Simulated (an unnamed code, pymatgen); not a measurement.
# Which functional gets the lattice constants of K₂ZrF₆ right?

K₂ZrF₆ in the monoclinic space group C2/c, a = 6.566 Å, b = 11.444 Å, c = 6.942 Å and β = 90.6°, as measured (doi:10.1021/acs.cgd.0c00166). The cell and the atoms were relaxed at zero pressure with five functionals in the unnamed code.

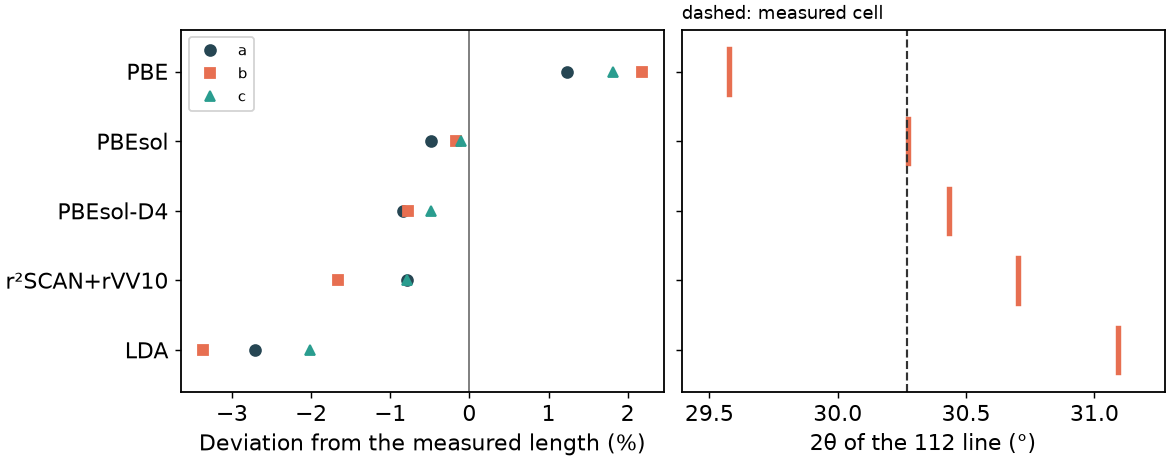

PBEsol comes closest to the measured volume (−0.8 %); LDA gives the smallest cell (−7.9 %) and PBE the largest (+5.3 %). LDA, PBEsol and PBE follow in their usual order: LDA binds most strongly, PBE least. The dispersion correction in PBEsol-D4 makes the cell's volume 1.3 % smaller than with PBEsol alone, most of all along b. In a powder pattern that matters: with Cu Kα radiation (1.5418 Å) the (112) line stands at 30.27° for the measured cell and between 29.57° and 31.09° for the computed ones. The computed cells leave out thermal expansion and zero-point motion, which usually make a real cell slightly larger; it was measured at 295 K.

| functional | a (Å) | b (Å) | c (Å) | volume (%) |
| --- | --- | --- | --- | --- |
| measured | 6.566 | 11.444 | 6.942 |  |
| LDA | 6.389 | 11.059 | 6.803 | −7.9 |
| r²SCAN+rVV10 | 6.515 | 11.255 | 6.888 | −3.2 |
| PBEsol-D4 | 6.512 | 11.356 | 6.909 | −2.1 |
| PBEsol | 6.534 | 11.424 | 6.934 | −0.8 |
| PBE | 6.648 | 11.694 | 7.068 | +5.3 |

Run times and hardware (K2ZrF6), all on 4 threads of Arm Neoverse V1, shared host:

| program | run | level | atoms | k-mesh | cutoff | wall time |
| --- | --- | --- | --- | --- | --- | --- |
| pymatgen | X-ray powder pattern | – | – | – | – | 1.4 s |
| unnamed code | cell relaxation | PBEsol | 18 | 5×5×4 | 420 eV | 2.1 min |
| unnamed code | cell relaxation | PBEsol-D4 | 18 | 5×5×4 | 420 eV | 1.9 min |
| unnamed code | cell relaxation | r2SCAN+rVV10 | 18 | 5×5×4 | 500 eV | 4.3 min |
| unnamed code | cell relaxation | LDA | 18 | 5×5×4 | 420 eV | 2.6 min |
| unnamed code | cell relaxation | PBE | 18 | 5×5×4 | 420 eV | 2.6 min |
